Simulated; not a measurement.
**NbAs: single-point calculation**

NbAs (4 atoms in the cell), computed with DFT, PBE, dispersion d3bj, plane waves, PAW, no spin polarisation.

The structure derives from an entry of the Crystallography Open Database. Figures and captions count atoms from 1; the log counts them from 0 in places.

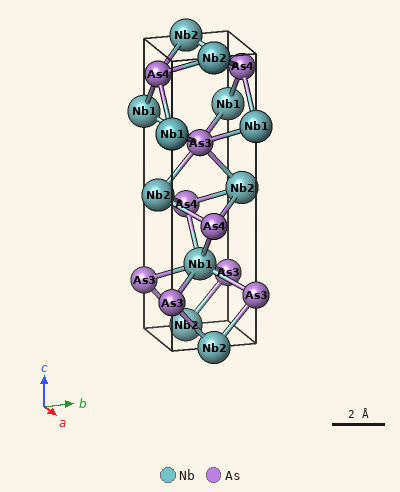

Figure 1. The input geometry (ball-and-stick view of the cell 2 times as large as that of the calculation, set on its symmetry axes, seen slightly off an axis; atoms are numbered from 1 in the order of the input). Near neighbours in the crystal (not all of them lie inside the picture): Nb has 6 As at 2.61 to 2.62 Å; As has 6 Nb at 2.61 to 2.62 Å.

## The input
```yaml
crystal:
  lattice:
    - [-1.7230853094, 1.7230853094, 5.8587539056]
    - [1.7230853094, -1.7230853094, 5.8587539056]
    - [1.7230853094, 1.7230853094, -5.8587539056]
  atoms:
    - { symbol: Nb, position: [0.7490798673, 0.7490798673, 0.0] }
    - { symbol: Nb, position: [0.4990798673, -0.0009201327, 0.5] }
    - { symbol: As, position: [0.1669201327, 0.1669201327, 0.0] }
    - { symbol: As, position: [0.9169201327, 0.4169201327, 0.5] }
basis:
  ecutwfc: 500
  ecutrho_ratio: 4
kpoints:
  mp_grid: { grid: [14, 14, 14] }
hamiltonian:
  xc: pbe
  dispersion: d3bj
scf:
  occupations: { method: cold, width: 0.1 }
output:
  forces: true
  stress: true
```

Run on 4 threads of Intel Xeon (Sapphire Rapids), 32 GiB of memory available, shared host.

Command:
```bash
dft run input.yaml --threads 4 --pin off --max-ram 9216MiB --backend cpu --events-out ev --progress --plain --runs-dir out
```

## Output
```
basis.fft_grid_basis auto: the FFT boxes are laid along the combinations [[1, 0, 1], [0, 1, 1], [0, 0, 1]] of the cell's own vectors, 3.446, 3.446 and 6.345 Å long. The dense box has 27×27×48 points. Along the cell's own vectors, as sized, it would have 48×48×48, 3.16 times as many. Of the 8 symmetry operations that the crystal satisfies within crystal.symmetry.tolerance (time reversal apart; of a slab, those that keep its plane) the dense box along the cell's own vectors carries 8, and the one as laid loses 7 of those. basis.fft_grid_basis: typed keeps the cell's own vectors: state it where this run's energies or levels are differenced outside the engine with another run's, or held beside a run that keeps those vectors.
Engine: dft, x86_64-unknown-linux-gnu
Pseudopotentials: kind: paw
Pseudopotential: Nb, paw, valence charge 13, recommended cutoff 420 eV (normal), Nb.paw
Pseudopotential: As, paw, valence charge 15, recommended cutoff 420 eV (normal), As.paw
Functional definition: PBE
  parameter kappa = 0.804
  parameter beta = 0.06672455060314922
  exchange = pbe_x(kappa = kappa, mu = beta*pi^2/3)
  correlation = pbe_c(beta = beta)
Crystal: 4 atoms, lattice volume = 69.579 Å³
Basis set: ecut = 500 eV, 1769 PW (Γ), FFT grids on a1+a3, a2+a3, a3, exchange–correlation on 54×54×96 points (8 copies of the dense FFT grid, shifted against one another)
Bands: 32, of which v1, the nominal top of the filled ones, is band 28 counted from 1 (27 counted from 0)
Symmetry: 8 space group operations
Space group: I41md (ITA 109), of the structure as read, at distance tolerance 4.1e-5 Å
k-points: 244 of 2744 (time reversal used)
Non-local potential: Nb, projectors of the file, l = 0: 3, l = 1: 2, l = 2: 2, l = 3: 1
Non-local potential: As, projectors of the file, l = 0: 2, l = 1: 2, l = 2: 3, l = 3: 1
PAW form: soft (Blöchl's): semilocal exchange-correlation on the pseudo side does not see the compensation charge
PAW one-centre angular grid: Nb, 590 points (default); XC on 64 Gauss nodes
PAW one-centre angular grid: As, 590 points (default); XC on 64 Gauss nodes
Initial density: superposition of atomic densities (neutral atoms: chi_scale 0, normalization atom), corrected by the library's trained network
Initial wavefunctions: pseudopotential atomic-orbital guess
Functional: x = pbe(κ = 0.804, μ = 0.2195149727645171), c = pbe(β = 0.06672455060314922)
SCF iter   1: F=—  HF=-18822.137646 eV  |F-HF|=—  |Δ(HF+E_count)|=         —  Δρ=7.23e-3  dr2=2.49e-2  ethr=1.77e-3  ⟨swp⟩=5.4  Hψ=30693  notcnv=0
preconditioner: auto → Kerker (q_TF=auto, 2.631 Å⁻¹)  [metal: Δε(μ)=0.004 eV  Ē_g=6.403 eV  σ=0.100 eV  W_gap=0.03  n_scr=24 (ndim 8)  ℏωp=19.9 eV  f_vac=0.000  D(μ)=0.61/eV (n_scr^D=2)]
SCF iter   2: F=—  HF=-18822.136851 eV  |F-HF|=—  |Δ(HF+E_count)|=   7.96e-4  S|Δr|=    0.00e0  Δρ=4.17e-3  dr2=7.59e-3  ethr=4.44e-5  ⟨swp⟩=1.0  Hψ=9760  notcnv=0
SCF iter   3: F=—  HF=-18822.137569 eV  |F-HF|=—  |Δ(HF+E_count)|=   7.19e-4  S|Δr|=    0.00e0  Δρ=7.29e-4  dr2=3.17e-4  ethr=1.36e-5  ⟨swp⟩=2.5  Hψ=12186  notcnv=0
SCF iter   4: F=—  HF=-18822.137502 eV  |F-HF|=—  |Δ(HF+E_count)|=   6.75e-5  S|Δr|=    0.00e0  Δρ=2.78e-4  dr2=7.04e-5  ethr=5.66e-7  ⟨swp⟩=2.0  Hψ=13866  notcnv=0
SCF iter   5: F=—  HF=-18822.137479 eV  |F-HF|=—  |Δ(HF+E_count)|=   2.34e-5  S|Δr|=    0.00e0  Δρ=9.74e-5  dr2=7.36e-6  ethr=1.26e-7  ⟨swp⟩=2.0  Hψ=13925  notcnv=0
SCF iter   6: F=—  HF=-18822.137478 eV  |F-HF|=—  |Δ(HF+E_count)|=   6.56e-7  S|Δr|=    0.00e0  Δρ=1.92e-5  dr2=3.03e-7  ethr=1.31e-8  ⟨swp⟩=2.0  Hψ=9866  notcnv=0
SCF iter   7: F=-18822.137478 eV  HF=-18822.137478 eV  |F-HF|=8.19e-10  |Δ(HF+E_count)|=   1.51e-8  S|Δr|=    0.00e0  Δρ=4.51e-6  dr2=1.15e-8  ethr=1.79e-10  ⟨swp⟩=4.0  Hψ=24915  notcnv=0
SCF 1 converged in 7 iterations: F = -18822.137478 eV  dr2 = 1.15e-8
  greatest PAW one-centre occupation: 0.999 electrons in one spin orbital (limit 2), on the As atom at site 3 (counted from 0), in its partial waves of l = 2
```

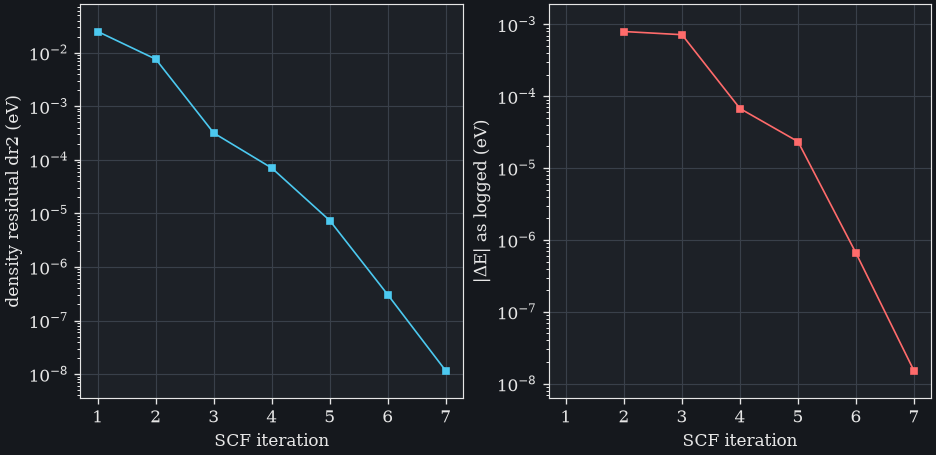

Figure 2. Convergence of the self-consistent field: density residual dr2 and size of the energy change against the SCF iteration. The residual falls at every step.

```
SCF converged after 7 iterations
Stability not checked: this state was not tested for a lower state beside it, because cold or Methfessel-Paxton smearing, or corrected tetrahedra, fill the levels in a way that the test cannot read (fill_not_monotonic; see scf.lower_state_search)
Free energy (F): -18822.137478 eV
Harris-Foulkes:  -18822.137478 eV  (|F-HF|=8.19e-10)
Internal energy: -18822.136984 eV  (E = F + TS)
E sigma→0 (E₀):  -18822.137313 eV
Entropy (-TS):   -0.000494 eV (-0.124 meV/atom)
Fermi energy:    16.315166 eV
Step filling:    the computed levels leave a gap of 0.0010 eV = 0.0 smearing widths at the electron count; against every level under it full and every level over it empty, smearing changes F+E_penalty+E_count by -0.371 meV and its σ→0 estimate by -0.206 meV
--- Per-component energies (eV) ---
  E_band       = -484.263647
  E_kinetic    = 999.023850
  E_local      = -4332.316525  (includes V_loc(G=0)·N_el)
  E_nonlocal   = -1100.986376
  E_hartree    = 2145.677041
  E_xc         = -512.203631
  E_vxc        = -588.359327  (∫ρ·V_xc dr)
  E_paw        = -9818.666067  (= ΣΔE_a)
  E_vpaw       = 247.020616  (= ΣTr[D̂ρ^β])
  E_aug_tail   = -0.000003  (compensation charges beyond the density's cutoff)
  E_ewald      = -6200.121038
  E_disp       = -2.544234  (pairwise vdW)
  E_smearing   = -0.000494  (= −TS)
  E_closure    = 0.000000  (closes the sum)
  Σ components = -18822.137478   (vs F -18822.137478, Δ=0.00e0)
--- Forces (eV/Å), atoms counted from 1 ---
  atom   1  Nb    -0.00000000    -0.00000000    -0.02183489
  atom   2  Nb     0.00000000    -0.00000000    -0.02183489
  atom   3  As    -0.00000000     0.00000000     0.02182539
  atom   4  As     0.00000000     0.00000000     0.02182539
  max |Σ_I F_I| component: 1.90e-5 eV/Å
--- Stress (GPa, compression-positive) ---
       -2.421945       0.000000      -0.000000
        0.000000      -2.421945      -0.000000
       -0.000000       0.000000      -3.433292
  P = ⅓ Tr σ = -2.7591 GPa (-27.591 kbar)
```

## Key numbers

| quantity | value |
| --- | --- |
| outcome | converged |
| space group (tolerance 0.01 Å) | I4₁md (109) |
| electrons treated | 56 |
| free energy | −18822.1375 eV |
| Fermi energy | 16.315 eV |
| pressure | −2.76 GPa |
| largest force (length of the vector) | 0.022 eV/Å |
| wall time | 12 s (CPU time 43 s) |
| peak memory | 0.81 GiB |

## Remarks

Settings chosen away from the usual ones: scf.occupations.method = "cold", scf.occupations.width = 0.1, hamiltonian.dispersion = "d3bj", hamiltonian.xc = "pbe".
